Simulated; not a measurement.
# CHClGe (singlet): wave-function methods side by side at distance Ge2–Cl3 = 3.399 Å, cc-pVDZ, part 2 of 2

Gaussian basis; cc-pVDZ, core rule «outside noble gas», up to 20 orbitals frozen. The steps go on from the part before.

### Step 7. CCSDT(Q) on RHF

Contents of in.yaml:

```yaml
crystal:
  periodic: [false, false, false]
  atoms:
    - {symbol: C, position_ang: [0.000000, -0.702929, 2.190703]}
    - {symbol: Ge, position_ang: [0.000000, 0.347970, 0.809036]}
    - {symbol: Cl, position_ang: [0.000000, -0.459677, -2.492616]}
    - {symbol: H, position_ang: [0.000000, -0.532769, 3.264519]}
basis:
  gaussian: {orbitals: cc-pVDZ}
magnetization: {spin_polarized: false}
correlation: {method: ccsdt_q, electrons: outside_noble_gas}
```

Run with:

```
dft run in.yaml --threads 1 --pin off --events-out ev --progress --plain --max-ram 2393MiB
```

The log of the run, cut to the lines that bear on the results:

```text
Functional definition: HF
  name "HF"
  cite "Fock, Z. Phys. 61, 126 (1930) doi:10.1007/BF01340294"
  parent pbe
[...]
1219 factors; integrals over basis functions are off by at most 2.1e-7 eV
[...]
mean field -70016.60309590 eV, -2573.0627048163 hartree, gradient 2.9e-6 eV, S^2 0.000000; 7 other end points of the search recorded, 0 dependent functions left out; unrestricted orbitals would lower it
[...]
determinant -70016.60309590 eV, -2573.0627048163 hartree, with singles and doubles -70027.25667606 eV, -2573.4542166657 hartree
determinant -70015.66772174 eV, -2573.0283304500 hartree, with singles and doubles -70024.84385967 eV, -2573.3655472988 hartree
[...]
unrestricted determinant -70018.80812634 eV, -2573.1437381903 hartree, S^2 1.5729
20 core orbitals not correlated: weight in the atoms' cores, before any rotation towards them, 0.998 or more for the frozen orbitals, at most 0.001 for the correlated occupied ones
reference -70016.60309590 eV, -2573.0627048163 hartree; 8, 8 occupied and 36, 36 virtual orbitals, 1219 factors
second order -9.11904014 eV of doubles, -0.00000000 eV of singles
cycle   1  -9.56781584 eV  change   -4.5e-1 eV  update   2.7e-1
[...]
cycle  13  -11.60698856 eV  change   -5.4e-7 eV  update   3.3e-7
perturbative correction -0.31041423 eV, -0.0114075126 hartree
WARN: these amplitudes may be one of several solutions (largest doubles amplitude 0.64, level shift 0.00 eV)
Total energy: -70028.52049869 eV, -2573.5006612909 hartree
```

It took 71 s on 1 thread of Intel Xeon Platinum 8488C, shared host; peak memory 0.61 GiB.

From the report: correlation -11.9174 eV; T1 0.126; largest double amplitude 0.64. The report flags that the cluster equations may have other roots.

### Step 8. CASSCF and MRCISD+Q, 2 electrons in 2 orbitals

in.yaml, as its differences from that of step 7:

```diff
@@ -9,3 +9,2 @@
   gaussian: {orbitals: cc-pVDZ}
-magnetization: {spin_polarized: false}
-correlation: {method: ccsdt_q, electrons: outside_noble_gas}
+correlation: {method: fic_mrcisd_q, electrons: outside_noble_gas, active_space: {window: {electrons: 2, orbitals: 2}}}
```

Launched as before.

The log of the run, cut to the lines that bear on the results:

```text
Functional definition: HF
  name "HF"
  cite "Fock, Z. Phys. 61, 126 (1930) doi:10.1007/BF01340294"
  parent pbe
[...]
702 factors; integrals over basis functions are off by at most 7.0e-4 eV
[...]
mean field -70016.60293811 eV, -2573.0626990174 hartree, gradient 2.7e-6 eV, S^2 0.000000; 7 other end points of the search recorded, 0 dependent functions left out; unrestricted orbitals would lower it
reference -70016.60293811 eV, -2573.0626990174 hartree; 28, 28 occupied and 36, 36 virtual orbitals, 702 factors
state -70018.24437209 eV, -2573.1230206035 hartree
contracted CI cycle   1: correlation 0.00000000 eV, 0.0000000000 hartree, residual 2.39e1 eV
contracted CI cycle   2: correlation -8.11541269 eV, -0.2982359156 hartree, residual 3.53e0 eV
contracted CI cycle   3: correlation -8.34997166 eV, -0.3068557987 hartree, residual 9.76e-1 eV
contracted CI cycle   4: correlation -8.36829040 eV, -0.3075290001 hartree, residual 2.99e-1 eV
contracted CI cycle   5: correlation -8.37043232 eV, -0.3076077141 hartree, residual 1.13e-1 eV
contracted CI cycle   6: correlation -8.37076115 eV, -0.3076197985 hartree, residual 4.45e-2 eV
contracted CI cycle   7: correlation -8.37080567 eV, -0.3076214346 hartree, residual 1.72e-2 eV
contracted CI cycle   8: correlation -8.37081272 eV, -0.3076216934 hartree, residual 6.56e-3 eV
contracted CI cycle   9: correlation -8.37081369 eV, -0.3076217293 hartree, residual 2.35e-3 eV
contracted CI cycle  10: correlation -8.37081383 eV, -0.3076217343 hartree, residual 9.42e-4 eV
state -70018.24437209 eV, -2573.1230206035 hartree; corrected -70027.88525143 eV, -2573.4773163845 hartree
Total energy: -70027.88525143 eV, -2573.4773163845 hartree
```

Wall time 14 s (1 thread of Intel Xeon Platinum 8488C, shared host).

From the report: 4 determinants; active occupations 1.26, 0.74.

### Step 9. CASSCF and NEVPT2, 2 electrons in 2 orbitals

in.yaml, as its differences from that of step 8:

```diff
@@ -9,2 +9,2 @@
   gaussian: {orbitals: cc-pVDZ}
-correlation: {method: fic_mrcisd_q, electrons: outside_noble_gas, active_space: {window: {electrons: 2, orbitals: 2}}}
+correlation: {method: sc_nevpt2, electrons: outside_noble_gas, active_space: {window: {electrons: 2, orbitals: 2}}}
```

Same command.

The log of the run, cut to the lines that bear on the results:

```text
Functional definition: HF
  name "HF"
  cite "Fock, Z. Phys. 61, 126 (1930) doi:10.1007/BF01340294"
  parent pbe
[...]
702 factors; integrals over basis functions are off by at most 7.0e-4 eV
[...]
mean field -70016.60293811 eV, -2573.0626990174 hartree, gradient 2.7e-6 eV, S^2 0.000000; 7 other end points of the search recorded, 0 dependent functions left out; unrestricted orbitals would lower it
reference -70016.60293811 eV, -2573.0626990174 hartree; 28, 28 occupied and 36, 36 virtual orbitals, 702 factors
state -70018.24437209 eV, -2573.1230206035 hartree
state -70018.24437209 eV, -2573.1230206035 hartree; corrected -70026.64867382 eV, -2573.4318729956 hartree
Total energy: -70026.64867382 eV, -2573.4318729956 hartree
```

It took 14 s on 1 thread of Intel Xeon Platinum 8488C, shared host.

From the report: 4 determinants; active occupations 1.26, 0.74.

### Step 10. CASSCF and MRCISD+Q, 8 electrons in 8 orbitals

in.yaml, as its differences from that of step 9:

```diff
@@ -9,2 +9,2 @@
   gaussian: {orbitals: cc-pVDZ}
-correlation: {method: sc_nevpt2, electrons: outside_noble_gas, active_space: {window: {electrons: 2, orbitals: 2}}}
+correlation: {method: fic_mrcisd_q, electrons: outside_noble_gas, active_space: {window: {electrons: 8, orbitals: 8}}}
```

Same command.

The log of the run, cut to the lines that bear on the results:

```text
Functional definition: HF
  name "HF"
  cite "Fock, Z. Phys. 61, 126 (1930) doi:10.1007/BF01340294"
  parent pbe
[...]
702 factors; integrals over basis functions are off by at most 7.0e-4 eV
[...]
mean field -70016.60293811 eV, -2573.0626990174 hartree, gradient 2.7e-6 eV, S^2 0.000000; 7 other end points of the search recorded, 0 dependent functions left out; unrestricted orbitals would lower it
reference -70016.60293811 eV, -2573.0626990174 hartree; 28, 28 occupied and 36, 36 virtual orbitals, 702 factors
state -70020.68138073 eV, -2573.2125790192 hartree
contracted CI cycle   1: correlation 0.00000000 eV, 0.0000000000 hartree, residual 2.20e1 eV
contracted CI cycle   2: correlation -6.68351945 eV, -0.2456148095 hartree, residual 3.20e0 eV
contracted CI cycle   3: correlation -6.84150079 eV, -0.2514205165 hartree, residual 7.26e-1 eV
contracted CI cycle   4: correlation -6.84954972 eV, -0.2517163095 hartree, residual 1.78e-1 eV
contracted CI cycle   5: correlation -6.85005049 eV, -0.2517347124 hartree, residual 5.64e-2 eV
contracted CI cycle   6: correlation -6.85010584 eV, -0.2517367464 hartree, residual 1.83e-2 eV
contracted CI cycle   7: correlation -6.85011174 eV, -0.2517369634 hartree, residual 6.00e-3 eV
contracted CI cycle   8: correlation -6.85011240 eV, -0.2517369877 hartree, residual 2.25e-3 eV
contracted CI cycle   9: correlation -6.85011249 eV, -0.2517369910 hartree, residual 8.67e-4 eV
state -70020.68138073 eV, -2573.2125790192 hartree; corrected -70028.26932507 eV, -2573.4914308306 hartree
Total energy: -70028.26932507 eV, -2573.4914308306 hartree
```

Run time: 19 s. Hardware: 1 thread of Intel Xeon Platinum 8488C, shared host.

From the report: 2,500 determinants; active occupations 1.98, 1.91, 1.89, 1.47, 0.53, 0.11, 0.09, 0.02.

### Step 11. CASSCF and NEVPT2, 8 electrons in 8 orbitals

in.yaml, as its differences from that of step 10:

```diff
@@ -9,2 +9,2 @@
   gaussian: {orbitals: cc-pVDZ}
-correlation: {method: fic_mrcisd_q, electrons: outside_noble_gas, active_space: {window: {electrons: 8, orbitals: 8}}}
+correlation: {method: sc_nevpt2, electrons: outside_noble_gas, active_space: {window: {electrons: 8, orbitals: 8}}}
```

Launched as before.

The log of the run, cut to the lines that bear on the results:

```text
Functional definition: HF
  name "HF"
  cite "Fock, Z. Phys. 61, 126 (1930) doi:10.1007/BF01340294"
  parent pbe
[...]
702 factors; integrals over basis functions are off by at most 7.0e-4 eV
[...]
mean field -70016.60293811 eV, -2573.0626990174 hartree, gradient 2.7e-6 eV, S^2 0.000000; 7 other end points of the search recorded, 0 dependent functions left out; unrestricted orbitals would lower it
reference -70016.60293811 eV, -2573.0626990174 hartree; 28, 28 occupied and 36, 36 virtual orbitals, 702 factors
state -70020.68138073 eV, -2573.2125790192 hartree
state -70020.68138073 eV, -2573.2125790192 hartree; corrected -70027.08571097 eV, -2573.4479338145 hartree
Total energy: -70027.08571097 eV, -2573.4479338145 hartree
```

Run time: 17 s. Hardware: 1 thread of Intel Xeon Platinum 8488C, shared host.

From the report: 2,500 determinants; active occupations 1.98, 1.91, 1.89, 1.47, 0.53, 0.11, 0.09, 0.02.

### Step 12. All levels against the top one

No level here is safe as a reference; RCCSDT(Q) serves as a yardstick only. Rows without a time come out of other runs: HF, MP2 and CCSD of CCSD(T), CCSDT of CCSDT(Q), CASSCF and MRCISD of the multireference runs.

Differences are taken before rounding.

| method | energy from the lowest RHF (kcal/mol) | from RCCSDT(Q) (kcal/mol) | time |
| --- | --- | --- | --- |
| RHF | 0.00 | +274.83 |  |
| UHF | -50.85 | +223.98 |  |
| RMP2 | -210.29 | +64.54 |  |
| UMP2 | -218.19 | +56.63 |  |
| RCCSD | -246.51 | +28.31 |  |
| UCCSD | -257.41 | +17.41 |  |
| RCCSD(T) | -273.01 | +1.81 | 23 s |
| UCCSD(T) | -264.35 | +10.48 | 1.9 min |
| BCCD(T) | -266.58 | +8.24 | 22 s |
| RCCSDT | -267.67 | +7.16 |  |
| RCCSDT(Q) | -274.83 | 0 | 71 s |
| CASSCF pair | -37.85 | +236.97 |  |
| NEVPT2 pair | -231.66 | +43.17 | 14 s |
| MRCISD pair | -230.89 | +43.94 |  |
| MRCISD+Q pair | -260.18 | +14.65 | 14 s |
| CASSCF frontier | -94.05 | +180.77 |  |
| NEVPT2 frontier | -241.74 | +33.09 | 17 s |
| MRCISD frontier | -252.02 | +22.81 |  |
| MRCISD+Q frontier | -269.03 | +5.79 | 19 s |

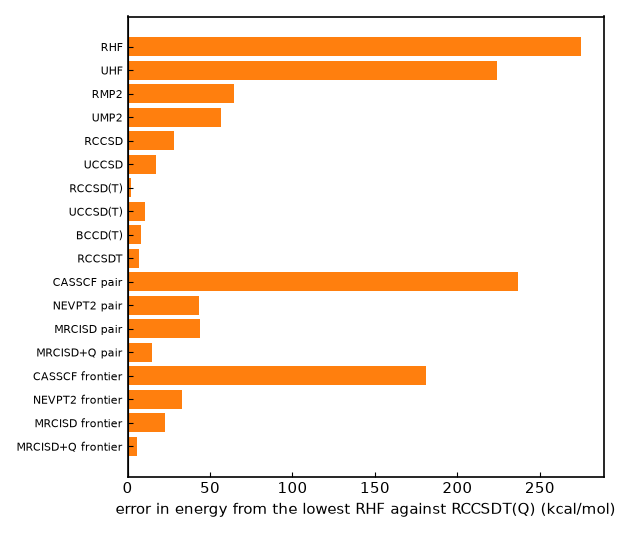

Error of each method against RCCSDT(Q).

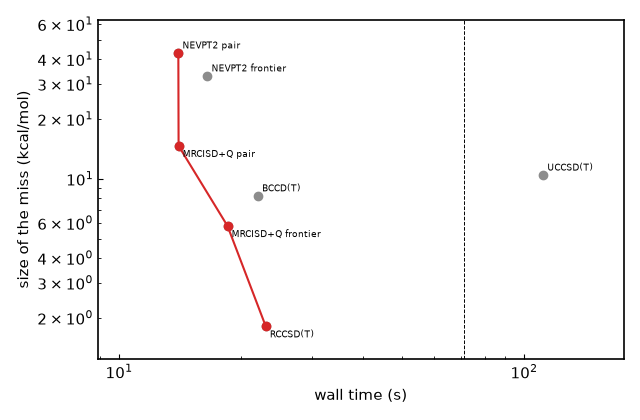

Miss against cost. Red marks the levels that no quicker level drawn beats (of those quicker than the yardstick), and the dashed line is the time of RCCSDT(Q). Times are from a shared host.

Not comparable, so not listed: CISD (they don't share determinant, frozen orbitals or solution with the rows shown, or repeat one).

The program flags RCCSD(T), UCCSD(T), RCCSDT(Q) as in doubt (see the logs), so the zero of the table is itself unsure.

### Step 13. Outcome

The summary covers parts 1 to 2.

| quantity | value |
| --- | --- |
| RCCSDT(Q) below the RHF energy | -11.9176 eV |
| RMP2 from RCCSDT(Q) | +64.54 kcal/mol |
| UMP2 from RCCSDT(Q) | +56.63 kcal/mol |
| RCCSD from RCCSDT(Q) | +28.31 kcal/mol |
| RCCSD(T) from RCCSDT(Q) | +1.81 kcal/mol |
| UCCSD(T) from RCCSDT(Q) | +10.48 kcal/mol |
| NEVPT2 pair from RCCSDT(Q) | +43.17 kcal/mol |
| MRCISD+Q pair from RCCSDT(Q) | +14.65 kcal/mol |
| NEVPT2 frontier from RCCSDT(Q) | +33.09 kcal/mol |
| T1 diagnostic | 0.103 |

RCCSD(T) misses by +1.81 kcal/mol, 0.7 % of the correlation energy. CCSD(T) misses by +1.81 kcal/mol on the restricted determinant and by +10.48 kcal/mol on the unrestricted one; the two need not hold the same state or core. Warnings: restricted reference is unstable; spin contamination; large T1 diagnostic.
